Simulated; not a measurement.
# Bands by layer and vacuum level of monolayer H-MoS2, strain +1 %, part 2 of 2

How far below the vacuum do the levels of monolayer H-MoS2, strain +1 % lie, and where along the normal do they sit?

DFT, PBEsol, plane-wave PAW, scalar-relativistic; PAW set soft_1.

So far, gap on the k-mesh (eV): step 2 (the crystal that the slab is cut from) 0.842.

The database entry behind the starting cell differs from later determinations by our own check (about 0.3 % long), so it need not match the best structure at ambient conditions.

## Step 4: Bands by layer (continued)

Peaks of A(k,E) at the labelled points: for each region the eleven nearest the zero at most, each over 6 % of that point's highest, and the highest may be left out; weight and spread sum the levels within three half widths or 0.3 eV, so near peaks share levels. Peaks of the spectral function, the first 40 of 78 rows:

```
point  weight on  E (eV)  A (1/eV)  weight near the peak  rms spread of levels (eV)
    K      total   -5.59     6.262                     1                          0
    K      total   -4.73     6.478                     1                          0
    K      total   -4.25     6.304                     1                          0
    K      total   -3.71     6.477                     1                          0
    K      total   -2.97     6.441                     1                          0
    K      total   -2.17     6.412                     1                          0
    K      total   -0.19     6.347                     1                          0
    K      total    1.39     6.387                     1                          0
    K      total    3.03     6.465                     1                          0
    K      total    3.43     6.368                     1                          0
    K        top   -5.59     1.508                  0.24                          0
    K        top   -4.73      2.12                 0.328                          0
    K        top   -4.25     1.773                 0.281                          0
    K        top   -3.71     1.669                 0.257                          0
    K        top   -2.97     2.529                 0.394                          0
    K        top   -2.17     1.818                 0.283                          0
    K        top   -0.19     0.592                 0.093                          0
    K        top    1.39     0.296                 0.046                          0
    K        top    3.03     1.578                 0.247                          0
    K        top    3.43     0.694                 0.107                          0
    K     middle   -5.59     1.243                 0.199                          0
    K     middle   -4.73     0.502                 0.075                          0
    K     middle   -4.25     1.267                 0.201                          0
    K     middle   -3.71     2.268                 0.354                          0
    K     middle   -2.97     0.288                 0.042                          0
    K     middle   -2.17     1.352                 0.211                          0
    K     middle   -0.19     4.449                 0.702                          0
    K     middle    1.39     3.948                 0.619                          0
    K     middle    3.03     2.402                 0.367                          0
    K     middle    3.43     4.133                 0.654                          0
    Γ      total   -5.77     6.374                     1                          0
    Γ      total   -2.89     12.32                     2                          0
    Γ      total   -1.77     18.46                     3                      0.007
    Γ      total   -0.01     6.181                     1                          0
    Γ      total    2.59     12.63                     2                          0
    Γ      total    2.93     13.02                     2                          0
    Γ        top   -5.77     1.379                 0.216                          0
    Γ        top   -2.89     1.435                 0.232                          0
    Γ        top   -1.77     4.197                 0.678                      0.008
    Γ        top   -0.01     1.239                   0.2                          0
```

The DOS has structure finer than the step of the table below, so its rows give means over 2 eV, whole bins alone (the curve runs from -16.0 to 6.32 eV). Peaks (eV: height): total -4.0: 5.72, -3.4: 5.51, 2.0: 5.86, 2.4: 5.70; S 3p -5.2: 2.34, -4.0: 3.42, -3.4: 3.48, -1.8: 3.03; Mo 4d -3.4: 1.81, -0.9: 2.03, 2.0: 3.92, 2.4: 3.37; S 3s -12.2: 3.84, -4.0: 0.479; Mo 5s -13.9: 0.260, -13.6: 0.261, -13.2: 0.223, -4.0: 0.255.

* holds the states left over by the projection beside any projected weight of its own. DOS against E, zero at the valence-band maximum; means over each step; values in states/eV/cell:

```
E (eV)  total    S 3p    Mo 4d    S 3s    Mo 5s   Mo 5p*
   -14  0.383  0.0137  0.00844   0.235    0.122  0.00319
   -12   1.62  0.0372    0.213    1.30   0.0453   0.0150
   -10      0       0        0       0        0        0
    -8      0       0        0       0        0        0
    -6   1.22   0.730    0.397  0.0273   0.0483   0.0214
    -4   2.51    1.55    0.749   0.116   0.0467   0.0453
    -2   2.36    1.61    0.644  0.0453  0.00817   0.0482
     0  0.911   0.282    0.588  0.0130  0.00704   0.0207
     2   2.44   0.800     1.48  0.0491   0.0275   0.0833
     4   1.56   0.664    0.738  0.0722   9.4e-4   0.0835
```

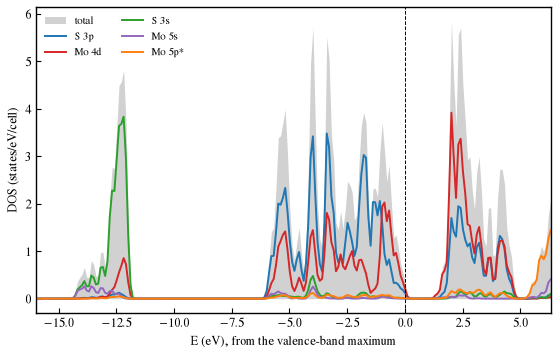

DOS against E.

Sums over each group's atoms; a table of it gives point samples, which can step over narrow peaks. The DOS of the group by E, zero at the valence-band maximum; values in states/eV:

```
E (eV)  layer 2: Mo 4d  layer 1: S 3p  layer 3: S 3p  layer 1: S 3s  layer 3: S 3s  layer 2: Mo 5s
   -14         0.00348        0.00661        0.00661          0.145          0.145           0.217
   -12           0.400         0.0107         0.0107          0.827          0.827         0.00380
   -10               0              0              0              0              0               0
    -8               0              0              0              0              0               0
    -6          0.0776          0.123          0.123        0.00707        0.00707          0.0312
    -4            1.15           1.32           1.32          0.182          0.182           0.185
    -2           0.760          0.929          0.929         0.0421         0.0421         0.00689
     0           0.218         0.0562         0.0562        0.00327        0.00327          5.5e-4
     2            2.81          0.631          0.631         0.0133         0.0133          0.0329
     4           0.858          0.467          0.467         0.0287         0.0287               0
     6          0.0132         0.0124         0.0124         0.0104         0.0104           0.122
```

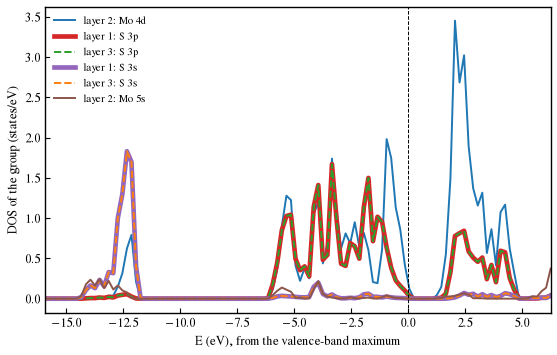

DOS of the group, plotted against E.

This run's widths, added to any smearing of the DOS itself: Gaussian 0.3 eV, Lorentzian 0.1 eV. Table of intensity by binding energy, zero at the valence-band maximum; values in % of the maximum within 13 eV:

```
binding energy (eV)  21.2 eV  60 eV  250 eV  1486.7 eV  5950 eV
                  0     17.2   12.3    13.2       7.92     2.66
                  2     61.9   68.1    67.8       32.3     11.9
                  4     81.1   92.0    91.9       48.2     23.1
                  6     11.4   12.9    12.9       6.36     2.84
                  8    0.333  0.417   0.419      0.252    0.148
                 10    0.138  0.405   0.406      0.339    0.299
                 12        -   56.5    56.8       56.2     54.8
                 14        -   8.13    8.05       8.85     10.8
```

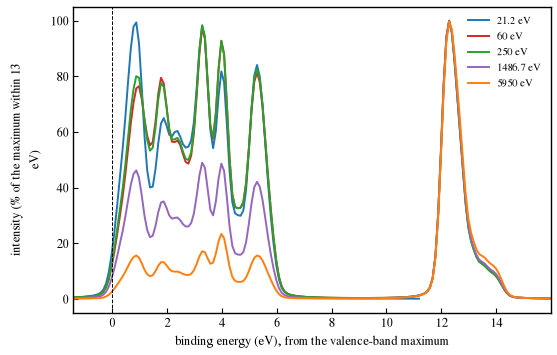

Intensity, plotted against binding energy.

Maxima picked by a test of local sharpness, so broad peaks and shoulders can be missing; peaks within 0.45 eV of a curve's cut are left out. Valence peaks, by row:

```
photon energy (eV)  binding energy (eV)  height (% of the maximum within 13 eV)  main shell  its share (%)
              21.2                5.259                                   84.17       Mo 4d          73.01
              21.2                4.009                                   82.52       Mo 4d          66.97
              21.2                3.309                                   98.92       Mo 4d          71.23
              21.2                2.359                                   60.58       Mo 4d          74.07
              21.2                1.859                                   65.19       Mo 4d          58.04
              21.2               0.8594                                     100       Mo 4d          86.88
                60                12.31                                     100        S 3s          81.02
                60                5.259                                   81.41        S 3p          56.93
                60                4.009                                   93.62        S 3p          59.36
                60                3.309                                   98.31        S 3p          59.14
                60                2.359                                   56.99        S 3p          56.25
                60                1.809                                   79.99        S 3p          72.47
                60               0.9594                                   76.96       Mo 4d          55.14
               250                12.26                                     100        S 3s          78.06
               250                5.259                                    82.6        S 3p          51.86
               250                4.009                                    93.5        S 3p          54.92
               250                3.309                                   99.23        S 3p          54.15
               250                2.359                                   57.97        S 3p           51.1
               250                1.809                                   78.27        S 3p          68.44
               250               0.9094                                   80.66       Mo 4d          64.17
              1487                12.31                                     100        S 3s          85.77
              1487                5.259                                   42.11       Mo 4d          62.26
              1487                4.009                                   49.04       Mo 4d          48.07
              1487                3.309                                   49.42       Mo 4d          60.81
              1487                2.359                                   29.35       Mo 4d          65.22
              1487                1.859                                   35.35        S 3p           46.2
              1487               0.8594                                   46.31       Mo 4d          80.03
              5950                12.31                                     100        S 3s          94.85
              5950                5.309                                   15.67       Mo 4d          51.14
              5950                4.009                                   23.54        S 3s          38.46
              5950                3.309                                   17.36       Mo 4d          53.07
              5950                1.809                                   13.39        S 3p          40.16
              5950               0.8594                                   15.62       Mo 4d          72.72
```

From the valence-band maximum. The planar mean, electrostatic potential by z:

```
z (Å)  planar mean, electrostatic potential (eV)
    0                                       5.88
    2                                       5.88
    4                                       5.88
    6                                       5.47
    8                                      -7.33
   10                                      -6.66
   12                                       5.26
   14                                       5.88
   16                                       5.88
```

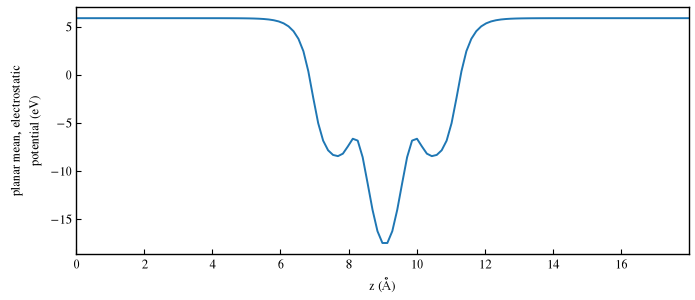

Planar mean, electrostatic potential against z.

The intensity has structure finer than the step of the table below, so its rows give means over 2 eV, whole bins alone (the curve runs from -16.0 to 1.42 eV). Peaks (eV: height): S K-beta -3.5: 99.0, -1.7: 99.9; S K-beta, E along x -3.3: 105; S K-beta, E along y -3.3: 105; S K-beta, E along z -3.9: 110, -1.5: 141; S L2,3 -12.4: 99.9.

Shapes are the site's partial DOS without matrix elements, which overweights lines from ligand s bands. Table of intensity by emission energy less the core level's binding energy, zero at the valence-band maximum; means over each step; values in % of the unpolarised maximum:

```
emission energy less the core level's binding energy (eV)  S K-beta  S K-beta, E along x  S K-beta, E along y  S K-beta, E along z  S L2,3  Mo L-beta2
                                                      -14      1.46                 1.26                 1.26                 1.88    13.3        8.55
                                                      -12      2.52                 2.26                 2.26                 3.04    51.9        18.6
                                                      -10      1.38                 1.39                 1.39                 1.36   0.290        8.50
                                                       -8      3.48                 3.68                 3.68                 3.08  0.0720        12.6
                                                       -6      39.9                 44.7                 44.7                 30.3    1.17        47.4
                                                       -4      87.9                 88.4                 88.4                 86.7    4.81        90.0
                                                       -2      90.7                 82.8                 82.8                  107    2.08        94.1
                                                        0      27.3                 20.1                 20.1                 41.5   0.587        60.1
```

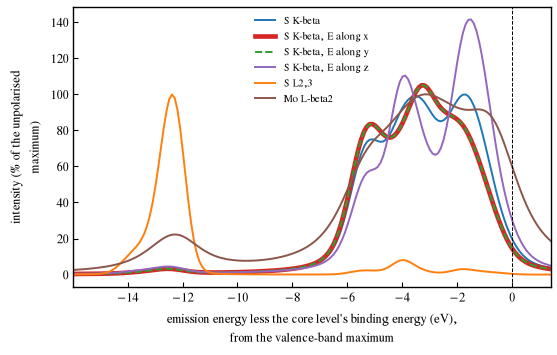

Intensity against emission energy less the core level's binding energy.

Window up to 6.3 eV. Shell moments, by row:

```
element  shell  occupied states an atom  centre of occupied part (eV)  rms width of occupied part (eV)  centre up to the window's top (eV)  rms width up to the window's top (eV)
      S     3s                     1.74                        -11.51                            2.986                              -10.39                                  4.903
      S     3p                    4.225                        -3.238                            1.846                              -1.608                                  3.211
     Mo     5s                   0.5554                        -9.762                            4.564                              -6.012                                  7.581
     Mo    5p*                   0.3076                        -4.057                            3.495                               3.051                                  4.345
     Mo     4d                    5.199                        -3.609                            3.117                             -0.6518                                  3.969
```

Shapes are the site's partial DOS without matrix elements, which overweights lines from ligand s bands. Emission peaks, by row:

```
               line  energy (eV)  height (%)
           S K-beta       -5.109       75.08
           S K-beta       -3.509       99.08
           S K-beta       -1.709         100
S K-beta, E along x       -5.109       83.61
S K-beta, E along x       -3.259       105.1
S K-beta, E along y       -5.109       83.61
S K-beta, E along y       -3.259       105.1
S K-beta, E along z       -3.909       110.5
S K-beta, E along z       -1.509       141.7
             S L2,3       -12.36         100
             S L2,3       -3.959        8.08
         Mo L-beta2       -12.26       22.26
         Mo L-beta2       -3.109         100
```

Recipe: projected DOS times atomic cross section and asymmetry factor (unpolarised light, 54.7° from the beam), occupied states only, Fermi edge at 300 K, a Lorentzian width of 0.1 eV growing by 0 eV per eV of binding energy, and a resolution of 0.3 eV. Each atom is damped by exp[−depth/(λ cos θ)], θ = 0° from the normal, λ from the universal curve. Curves are cut 10 eV under the photon energy, above any shell that the free atom's threshold puts out of reach, or at the lower edge of the window: 11.2 eV at 21.2 eV, 16 eV at 60 eV, 16 eV at 250 eV, 16 eV at 1486.7 eV and 16 eV at 5950 eV. A star in tables and legends marks shells that hold the states left over by the projection (1.1 % of the filled ones), a stand-in for orbitals that the files don't project on. Matrix elements of the solid and inelastic losses aren't modelled, nor non-dipole terms, which matter above 3 keV.

How the area divides among the shells (%):

```
shell  21.2 eV  60 eV  250 eV  1486.7 eV  5950 eV
 S 3s      0.0   20.0    19.3       34.0     62.1
 S 3p     27.6   45.6    41.7       21.4     11.2
Mo 5s      0.0    0.4     0.4        1.2      4.3
Mo 4d     72.3   34.0    38.5       43.2     21.9
```

Regions along c: top from 10.2 to 14.6 Å, middle from 8.5 to 9.7 Å.

States with weight above 0.08 nearest the zero at K of the zone, within the window kept, -5.9 to 3.9 eV (levels that the program groups as degenerate share a row):

```
E (eV)  weight, total  weight, top  weight, middle
 -5.58           1.00         0.24            0.20
 -4.73           1.00         0.33            0.07
 -4.24           1.00         0.28            0.20
 -3.71           1.00         0.26            0.35
 -2.97           1.00         0.39            0.04
 -2.17           1.00         0.28            0.21
 -0.19           1.00         0.09            0.70
  1.39           1.00         0.05            0.62
  3.03           1.00         0.25            0.37
  3.44           1.00         0.11            0.65
```

States with weight above 0.08 nearest the zero at Γ of the zone, within the window kept, -5.9 to 3.9 eV (levels that the program groups as degenerate share a row):

```
E (eV)  weight, total  weight, top  weight, middle
 -5.77           1.00         0.22            0.41
 -2.90           2.00         0.23            1.11
 -1.77           1.00         0.32            0.09
 -1.76           2.00         0.36            0.63
  0.00           1.00         0.20            0.31
  2.60           2.00         0.51            0.53
  2.93           2.00         0.60            0.64
```

States with weight above 0.08 nearest the zero at M of the zone, within the window kept, -5.9 to 3.9 eV (levels that the program groups as degenerate share a row):

```
E (eV)  weight, total  weight, top  weight, middle
 -5.93           1.00         0.29            0.18
 -4.88           1.00         0.34            0.10
 -4.22           1.00         0.23            0.37
 -3.39           1.00         0.20            0.26
 -1.88           1.00         0.32            0.15
 -1.20           1.00         0.32            0.14
 -0.76           1.00         0.16            0.43
  2.03           1.00         0.04            0.82
  2.57           1.00         0.07            0.66
  3.74           1.00         0.19            0.33
```

The largest force component on a free atom is 0.047 eV/Å, a little over the usual target of 0.03 eV/Å.

## Step 5: Summary of results

| Item | Value |
| --- | --- |
| ionisation potential | 5.88 eV |
| electron affinity (Kohn–Sham) | 4.49 eV |

**Reading.** The valence top of monolayer H-MoS2, strain +1 % lies 5.88 eV below the vacuum and the lowest empty level 4.49 eV. The gap on the path is indirect, from Γ to K. The scalar-relativistic gap is 0.55 eV wider than in the crystal as given, the usual direction, since the bands that disperse along the stacking narrow in few sheets; relaxation of the sheet may add to it. At 21.2 eV the valence spectrum has its highest listed peaks within 10.8 eV at 0.9 eV (Mo 4d), 1.9 eV (Mo 4d), 3.3 eV (Mo 4d), 4.0 eV (Mo 4d) and 5.3 eV (Mo 4d). At 1486.7 eV the valence spectrum has its highest listed peaks within 13 eV at 0.9 eV (Mo 4d), 3.3 eV (Mo 4d), 4.0 eV (mixed, Mo 4d leading), 5.3 eV (Mo 4d) and 12.3 eV (S 3s). The shell named is the one with most of the intensity, cross sections included, not always the one with most states there. In the main run, from 1486.7 eV towards hard X-rays the S 3s share grows by 28 points, as its cross section falls more slowly with photon energy than those of the shells it gains on. The strain counts from the parent's lattice, not from this functional's own. The affinity uses the Kohn–Sham gap, which is too small, so the true affinity is lower and the true ionisation potential usually higher.

What the underlying runs cost (MoS2, cutoff 420 eV), all on 4 threads of Intel Xeon at 2.50GHz (Skylake/Cascade Lake), shared host:

| run | level | atoms | k-mesh | dense mesh | wall time |
| --- | --- | --- | --- | --- | --- |
| SCF and DOS | PBEsol | 6 | 12×12×4 | 18×18×4 | 21 s |
| relaxation of atoms | PBEsol+D3(BJ) | 3 | 6×6×1 | – | 11 s |
| SCF, states at listed k-points and DOS | PBEsol | 3 | 12×12×1 | – | 18 s |

[Logs are printed without paths, hosts, clocks, repeated set-up lines and the standing remarks that a program may print on its own settings, such as how far it seeks lower states.]

[Hosts, paths, dates, database ids (printed as entryN), source tags and the programs' standing remarks are cut or masked in the printed files.]

[Maps of the electrostatic potential energy from the program leave out the sawtooth potential of an applied field or a dipole correction, so their vacuum need not be flat; work functions include it.]
